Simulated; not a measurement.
# Run report: Li$_{2}$VNiO$_{4}$, single-point calculation

Li$_{2}$VNiO$_{4}$ (P2/m, 8 atoms in the cell), computed with DFT PBEsol, scalar-relativistic, plane waves, PAW, spin-polarised.

The structure derives from a Materials Project entry. Figures and captions count atoms from 1; the log counts them from 0 in places.

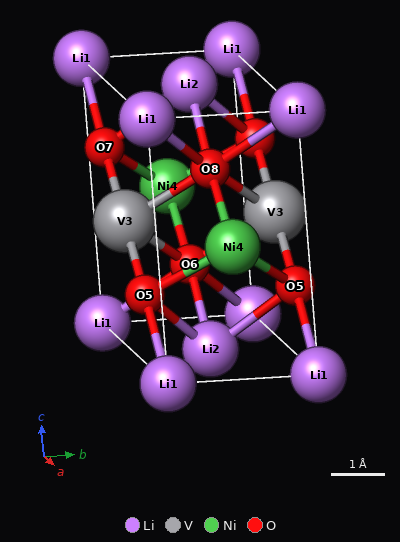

**Figure 1.** The input geometry (ball-and-stick view of the cell of the calculation, seen slightly off an axis; atoms are numbered from 1 in the order of the input). Near neighbours in the crystal (not all of them lie inside the picture): Li has 6 O at 2.06 to 2.23 Å; V has 6 O at 1.90 to 2.03 Å; Ni has 6 O at 2.08 Å; O has 3 Li at 2.13 to 2.23 Å, 2 Ni at 2.08 Å and 1 V at 1.90 Å; O has 3 Li at 2.06 to 2.18 Å, 1 Ni at 2.08 Å and 2 V at 2.03 Å.

Summary:

```csv
quantity,value
outcome,converged
space group (tolerance 0.01 Å),P2/m (10)
electrons treated,61
free energy,−11344.3362 eV
Fermi energy,9.822 eV
gap on the k-point mesh,none (metallic)
net moment of the cell,1.00 μB
integrated absolute moment,2.97 μB
largest force (length of the vector),0.493 eV/Å
hardware,"2 threads of Intel Xeon (Granite Rapids), 64 GiB of memory available, shared host"
wall time,8.4 s (CPU time 16 s)
peak memory,0.7 GiB
```

Notes:

Warnings of the run: the state was not tested for a lower one.

The input:
```yaml
crystal:
  lattice:
    - [5.073609, 0.0, 0.0]
    - [0.0, 2.977369, 0.0]
    - [-1.629293, 0.0, 4.839079]
  atoms:
    - { symbol: Li, position: [0.0, 0.0, 0.0] }
    - { symbol: Li, position: [0.5, 0.5, 0.0], spin: 0.01 }
    - { symbol: V, position: [0.5, 0.0, 0.5], spin: -0.71 }
    - { symbol: Ni, position: [0.0, 0.5, 0.5], spin: 1.46 }
    - { symbol: O, position: [0.735597, 0.0, 0.275879], spin: 0.14 }
    - { symbol: O, position: [0.269755, 0.5, 0.266567], spin: 0.07 }
    - { symbol: O, position: [0.264403, 0.0, 0.724121], spin: 0.14 }
    - { symbol: O, position: [0.730245, 0.5, 0.733433], spin: 0.07 }
magnetization:
  spin_polarized: true
basis:
  ecutwfc: 420
  fft_grid_basis: typed
kpoints:
  mp_grid: { grid: [6, 8, 6] }
hamiltonian:
  xc: pbesol
scf:
  occupations: { method: gaussian, width: 0.05 }
  n_extra_bands: 10
output:
  forces: true
  stress: false
  eigenvalues: true
  bader: false
  write_density: false
  volumetric_format: npy
  populations: true
  band_densities:
    - { e_range: [-0.25, 0.25] }
    - { e_range: [-1.2, 0.0] }
    - { e_range: [0.0, 1.2] }
    - { e_range: [-7.47, -4.97] }
    - { e_range: [-4.97, -2.48] }
    - { e_range: [-7.48, 1.62] }
    - { e_range: [-19.68, -17.71] }
  dos:
    e_range: [-30, 8]
    de: 0.02
    method: { smearing: { sigma: 0.03, scheme: gaussian } }
    projected: { site_lists: { Li: [Li], Ni: [Ni], O: [O], V: [V] } }
checkpoint:
  read: start.run
  write: ck
  compress: false
  write_wavefunctions: false
  write_every: 100000
```

Launched with:
```bash
dft run input.yaml --threads 2 --pin off --max-ram 4096MiB --backend cpu --events-out ev --progress --plain --runs-dir out
```

Output:
```
Warning: checkpoint.read: spin seed differs: saved 676db7f6ce48…, current 0265ea6e7826…; the loaded state replaces the seed-built initial guess (but the starting_ns of a DFT+U solve that opens without the state's occupation matrices), so the run may converge into the producing seed's basin, or, where the symmetry group that follows from this deck's starting moments and starting_ns does not hold the saved magnetisation, lose that magnetisation at its first build. Where atoms have moved since the state was saved, this difference can also decide whether moments are moved with them. A self-consistent run of this deck without the state starts from its starting moments and, under a DFT+U term, its starting_ns
scf.n_extra_bands = 10 over 31 filled bands (N_el = 61.0): the run solves 41 bands
Engine: dft, x86_64-unknown-linux-gnu
Pseudopotentials: kind: paw
Pseudopotential: Li, paw, valence charge 3, recommended cutoff 420 eV (normal), Li.paw
Pseudopotential: V, paw, valence charge 13, recommended cutoff 420 eV (normal), V.paw
Pseudopotential: Ni, paw, valence charge 18, recommended cutoff 420 eV (normal), Ni.paw
Pseudopotential: O, paw, valence charge 6, recommended cutoff 420 eV (normal), O.paw
Functional definition: PBEsol
  exchange = pbesol_x
  correlation = pbesol_c
Crystal: 8 atoms, lattice volume = 73.099 Å³
Basis set: ecut = 420 eV, 1413 PW (Γ), exchange–correlation on 72×40×72 points (8 copies of the dense FFT grid, shifted against one another)
Bands: 41, of which v1, the nominal top of the filled ones, is band 31 counted from 1 (30 counted from 0)
Symmetry: 4 space group operations
Space group: P2/m (ITA 10), of the structure as read, at distance tolerance 4.2e-5 Å
Magnetic group: BNS 10.42 (UNI 49), of the structure as read, at distance tolerance 4.2e-5 Å
k-points: 100 of 288
Non-local potential: Li, projectors of the file, l = 0: 3, l = 1: 2, l = 2: 1
Non-local potential: V, projectors of the file, l = 0: 3, l = 1: 2, l = 2: 3, l = 3: 1
Non-local potential: Ni, projectors of the file, l = 0: 3, l = 1: 2, l = 2: 3, l = 3: 1
Non-local potential: O, projectors of the file, l = 0: 2, l = 1: 2, l = 2: 1
PAW form: soft (Blöchl's): semilocal exchange-correlation on the pseudo side does not see the compensation charge
PAW frozen core: V, regenerated for the run's functional, and the local potential with it (the file was generated under x = pbe(κ = 0.804, μ = 0.2195149727645171), c = pbe(β = 0.06672455060314922))
PAW frozen core: Ni, regenerated for the run's functional, and the local potential with it (the file was generated under x = pbe(κ = 0.804, μ = 0.2195149727645171), c = pbe(β = 0.06672455060314922))
PAW frozen core: O, regenerated for the run's functional, and the local potential with it (the file was generated under x = pbe(κ = 0.804, μ = 0.2195149727645171), c = pbe(β = 0.06672455060314922))
PAW one-centre angular grid: Li, 110 points (default); XC on 64 Gauss nodes
PAW one-centre angular grid: V, 590 points (default); XC on 64 Gauss nodes
PAW one-centre angular grid: Ni, 590 points (default); XC on 64 Gauss nodes
PAW one-centre angular grid: O, 110 points (default); XC on 64 Gauss nodes
Initial density: read from a saved state, or passed on in memory by an earlier SCF of this step, an earlier step, the calling program or the single point that the run made first
Starting moments: Σ|m| = 2.6 μB on 7 of 8 sites; this step starts from the density that it was given
Initial wavefunctions: pseudopotential atomic-orbital guess
Functional: x = pbesol(κ = 0.804, μ = 0.12345679012345678), c = pbesol(β = 0.046)
iter 1 solved again at ethr=9.70e-8 eV; its pass at ethr=3.10e-3 eV (dr2=5.91e-5 eV) is discarded
SCF iter   1: F=—  HF=-11344.336208 eV  |F-HF|=—  |Δ(HF+E_count)|=         —  Δρ=6.55e-6 (↑3.80e-6 ↓6.55e-6)  dr2=7.80e-8  dr2_m=2.92e-9  M=1.000 μB ∫|m|=2.967 μB  β_m=0.30  ethr=9.70e-8  ⟨swp⟩=3.0  Hψ=51233  notcnv=0
preconditioner: auto → Kerker (q_TF=auto, 2.647 Å⁻¹)  [metal: Δε(μ)=0.006 eV  Ē_g=11.486 eV  σ=0.050 eV  W_gap=0.06  n_scr=30 (ndim 8)  ℏωp=27.8 eV  f_vac=0.000  D(μ)=3.93/eV (n_scr^D=36)]
spin=Collinear: Kerker preconditioning applied to the charge; magnetization (m = ρ↑ − ρ↓) channel mixes plain (no charge-response kernel on spin).
SCF iter   2: F=-11344.336208 eV  HF=-11344.336208 eV  |F-HF|=1.94e-8  |Δ(HF+E_count)|=  2.76e-10  Δρ=5.93e-6 (↑1.36e-6 ↓5.93e-6)  dr2=2.60e-8  dr2_m=5.12e-9  M=1.000 μB ∫|m|=2.967 μB  ethr=1.28e-10  ⟨swp⟩=7.3  Hψ=31283  notcnv=0
SCF 1 converged in 2 iterations: F = -11344.336208 eV  dr2 = 2.60e-8
  greatest PAW one-centre occupation: 1.002 electrons in one spin orbital (limit 2), on the Ni atom at site 3 (counted from 0), in its partial waves of l = 1
SCF converged after 2 iterations
Magnetization: 1.0000 μB (31.0000 up, 30.0000 down)
Absolute magnetization: 2.9691 μB (∫|ρ↑−ρ↓|, with the PAW one-centre terms)
Spin contamination: 0.8461 ħ² per cell (⟨S²⟩ above its minimum at these occupations)
Per-site moments (μB) at R_I (Å): [(-0.0010145162187777355, 0.8993133209534336), (0.009375917834095311, 0.8485790301756082), (-0.7087252014995993, 0.7838955961588957), (1.4560887826530728, 0.8588391067724446), (0.14358734880938695, 0.7838955961588957), (0.06744727133383827, 0.8365592462406118), (0.14358734880938684, 0.7838955961588959), (0.06744727133383795, 0.8365592462406118)]
Free energy (F): -11344.336208 eV
Harris-Foulkes:  -11344.336208 eV  (|F-HF|=1.94e-8)
Internal energy: -11344.331297 eV  (E = F + TS)
E sigma→0 (E₀):  -11344.333753 eV
Entropy (-TS):   -0.004911 eV (-0.614 meV/atom)
Fermi energy:    9.822158 eV
--- Per-component energies (eV) ---
  E_band       = -807.385264
  E_kinetic    = 1351.541158
  E_local      = -7707.381649  (includes V_loc(G=0)·N_el)
  E_nonlocal   = 722.379234
  E_hartree    = 3191.979247
  E_xc         = -524.437397
  E_vxc        = -672.896720  (∫ρ·V_xc dr)
  E_paw        = -3328.965584  (= ΣΔE_a)
  E_vpaw       = -885.001331  (= ΣTr[D̂ρ^β])
  E_aug_tail   = 0.010352  (compensation charges beyond the density's cutoff)
  E_ewald      = -5049.944779
  E_core_change = 0.488120  (= ΣΔE_core)
  E_smearing   = -0.004911  (= −TS)
  E_closure    = -0.000000  (closes the sum)
  Σ components = -11344.336208   (vs F -11344.336208, Δ=0.00e0)
--- Forces (eV/Å), atoms counted from 1 ---
  atom   1  Li     0.00000000     0.00000000     0.00000000
  atom   2  Li     0.00000000     0.00000000     0.00000000
  atom   3  V      0.00000000     0.00000000    -0.00000000
  atom   4  Ni     0.00000000     0.00000000    -0.00000000
  atom   5  O     -0.06540634     0.00000000     0.45534994
  atom   6  O      0.18700192     0.00000000     0.45583838
  atom   7  O      0.06540634     0.00000000    -0.45534994
  atom   8  O     -0.18700192     0.00000000    -0.45583838
  max |Σ_I F_I| component: 2.78e-17 eV/Å
--- Band table (eV; the first three rows and the last of 200) ---
  k-point 0 ↑: bands = ["-94.3308", "-55.1572", "-54.9744", "-54.8045", "-54.8000", "-34.8168", "-34.3262", "-29.3755", "-28.9806", "-28.8763", "-9.8237", "-8.5827", "-8.5211", "-8.4216", "2.5791", "3.1145", "3.8082", "4.5369", "4.6405", "4.9094", "5.3204", "5.9753", "6.1415", "7.2441", "7.3046", "7.3087", "7.3886", "7.7200", "7.9475", "8.7972", "9.3467", "10.1785", "10.9865", "11.1017", "12.9322", "13.4099", "13.8184", "15.8224", "16.3752", "19.3819", "20.2991"]
  k-point 1 ↑: bands = ["-94.3308", "-55.1572", "-54.9744", "-54.8045", "-54.8000", "-34.8168", "-34.3262", "-29.3754", "-28.9806", "-28.8762", "-9.7889", "-8.6265", "-8.5317", "-8.4184", "2.6326", "3.2682", "3.8835", "4.5460", "4.6490", "4.8586", "5.2065", "6.0538", "6.0802", "6.9087", "7.2830", "7.2882", "7.4160", "7.7214", "7.9822", "8.7824", "9.3135", "10.2199", "10.9893", "11.0990", "12.9057", "13.4000", "13.9335", "16.0176", "16.6687", "19.4997", "20.2264"]
  k-point 2 ↑: bands = ["-94.3308", "-55.1572", "-54.9744", "-54.8045", "-54.8000", "-34.8168", "-34.3264", "-29.3752", "-28.9806", "-28.8761", "-9.7103", "-8.6771", "-8.6284", "-8.3820", "2.7237", "3.6765", "4.1095", "4.5514", "4.6649", "4.7733", "4.9225", "5.9758", "6.1956", "6.1974", "7.2480", "7.2685", "7.4521", "7.7223", "8.0112", "8.7512", "9.2455", "10.2851", "10.9916", "11.0915", "12.8545", "13.2710", "14.3749", "16.2167", "17.5380", "19.5774", "20.0820"]
  k-point 99 ↓: bands = ["-92.4747", "-56.0708", "-53.0802", "-53.0529", "-53.0361", "-34.8073", "-34.3013", "-30.1449", "-30.0455", "-29.9335", "-8.5791", "-8.4681", "-8.3017", "-8.1745", "2.4848", "3.1527", "3.7356", "3.7472", "4.8101", "5.4564", "5.5805", "6.0447", "6.0882", "6.3118", "6.3750", "6.5570", "8.3438", "8.4878", "9.1246", "9.6193", "9.9689", "9.9854", "11.1506", "11.4090", "12.5707", "13.3663", "15.9507", "16.0237", "18.0015", "20.0064", "20.5154"]
--- Löwdin populations: 8 sites ---
  site symbol       q [e]    m [muB]
     0     Li      2.2802    -0.0043
     1     Li      2.2766     0.0047
     2      V     11.7290    -0.9438
     3     Ni     16.9235     1.4077
     4      O      6.8602     0.1858
     5      O      6.8617     0.0869
     6      O      6.8602     0.1858
     7      O      6.8617     0.0869
  spilling = 0.005687 (of n_electrons = 61.000000)
--- Band densities, each state counted as filled ---
  window                                       electrons  max residual (eV)  cut levels
  e_range: [-0.25, 0.25]             0.000000 + 1.701389             4.0e-4           0
  e_range: [-1.2, 0]                 1.868056 + 3.638889             7.6e-6           0
  e_range: [0, 1.2]                  2.090278 + 3.295139             4.3e-4           0
  e_range: [-7.47, -4.97]            6.118056 + 5.246528             2.4e-6           0
  e_range: [-4.97, -2.48]            5.881944 + 6.618056             4.7e-6           0
  e_range: [-7.48, 1.62]           20.000000 + 20.000000             4.3e-4           0
  e_range: [-19.68, -17.71]          4.000000 + 4.000000             4.4e-6           0
```

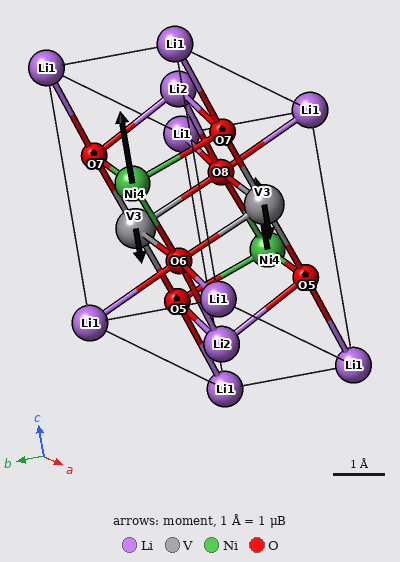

**Figure 2.** Magnetic moments of the sites as black arrows (ball-and-stick view of the cell of the calculation, seen at an oblique angle; atoms are numbered from 1 in the order of the input); small moments hardly show. The run is collinear, so the axis drawn is arbitrary. Site moments: Ni4 (1.46 μB); V3 (−0.71 μB); O5, O7 (0.14 μB); O6, O8 (0.07 μB). They are counted near the atoms and needn't add up to the moment of the cell.

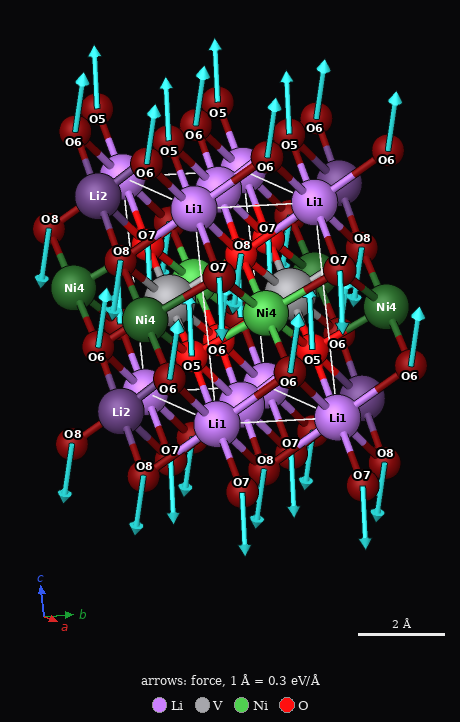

**Figure 3.** Forces on the atoms as teal arrows (ball-and-stick view of the cell of the calculation, seen slightly off an axis; neighbours outside the cell are drawn fainter; atoms are numbered from 1 in the order of the input). The largest act on O6, O8 (0.49 eV/Å); O5, O7 (0.46 eV/Å). The geometry is not a stationary point of this energy.

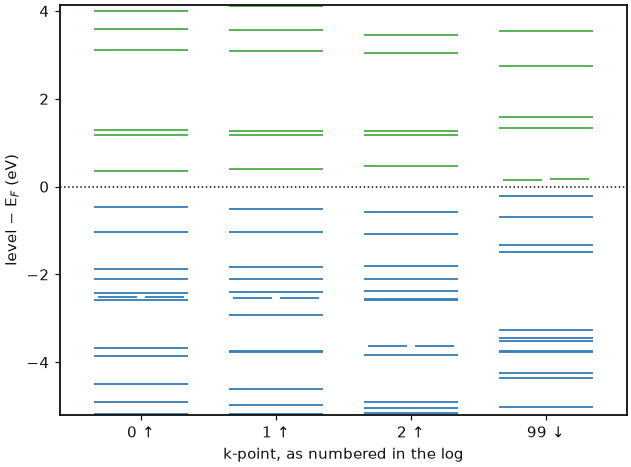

**Figure 4.** Kohn–Sham levels near the Fermi level (dotted) at the few k-points that the log prints; levels within 0.02 eV of each other stand side by side. The system is metallic on the full mesh.
